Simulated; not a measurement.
# Sr2CdF6: the cost of one run

Computed with an electronic-structure code (DFT PBE, scalar-relativistic, plane waves, PAW, unless a step's input says otherwise).

2 further runs of the same task are left out: 1 that didn't finish, 1 set aside as unsound or not needed.

## (1) Starting point

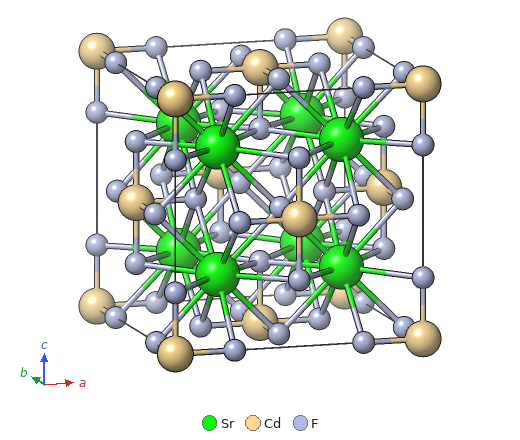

Start, viewed slightly off an axis; strontium green, cadmium orange, fluorine light blue. Atoms on the faces are drawn again on the opposite ones. The cell drawn here is the conventional one.

Structure file:

```cif
data_structure
_symmetry_space_group_name_H-M 'P 1'
_symmetry_Int_Tables_number 1
_cell_length_a 5.9099
_cell_length_b 5.9099
_cell_length_c 5.9099
_cell_angle_alpha 60.000
_cell_angle_beta 60.000
_cell_angle_gamma 60.000
_cell_volume 145.96
loop_
_atom_site_label
_atom_site_type_symbol
_atom_site_fract_x
_atom_site_fract_y
_atom_site_fract_z
_atom_site_occupancy
Sr1 Sr 0.25000 0.25000 0.25000 1
Sr2 Sr 0.75000 0.75000 0.75000 1
Cd1 Cd 0.00000 0.00000 0.00000 1
F1 F 0.23953 0.76047 0.23953 1
F2 F 0.23953 0.76047 0.76047 1
F3 F 0.76047 0.76047 0.23953 1
F4 F 0.76047 0.23953 0.23953 1
F5 F 0.23953 0.23953 0.76047 1
F6 F 0.76047 0.23953 0.76047 1
```

The cell is invented: species swapped into a database cell of K2PtBr6 (Fm-3m, No. 225), with Sr on the K sites, Cd on the Pt sites and F on the Br sites. The dimensions are guesses.

## (2) The guess as it stands, on a coarse mesh

Contents of input.yaml:

```yaml
crystal:
  lattice:
    - [0.0, 4.17894735, 4.17894735]
    - [4.17894735, 0.0, 4.17894735]
    - [4.17894735, 4.17894735, 0.0]
  atoms:
    - { symbol: Sr, position: [0.25, 0.25, 0.25] }
    - { symbol: Sr, position: [0.75, 0.75, 0.75] }
    - { symbol: Cd, position: [0.0, 0.0, 0.0] }
    - { symbol: F, position: [0.23953214, 0.76046786, 0.23953214] }
    - { symbol: F, position: [0.23953214, 0.76046786, 0.76046786] }
    - { symbol: F, position: [0.76046786, 0.76046786, 0.23953214] }
    - { symbol: F, position: [0.76046786, 0.23953214, 0.23953214] }
    - { symbol: F, position: [0.23953214, 0.23953214, 0.76046786] }
    - { symbol: F, position: [0.76046786, 0.23953214, 0.76046786] }
basis:
  ecutwfc: 420
kpoints:
  mp_grid: { grid: [4, 4, 4] }
hamiltonian:
  xc: pbe
scf:
  occupations: { method: gaussian, width: 0.1 }
  lower_state_search: "off"
output:
  forces: true
  stress: true
  eigenvalues: true
```

Run with:

```sh
dft run input.yaml --threads 1 --pin off --max-ram 2048MiB --backend cpu --events-out ev --progress --plain --runs-dir out
```

**Question.** How long does this run take on 1 thread of Arm Neoverse V2, shared host, and how much memory does it need?

About 3.2 s, with a peak of 0.39 GiB.
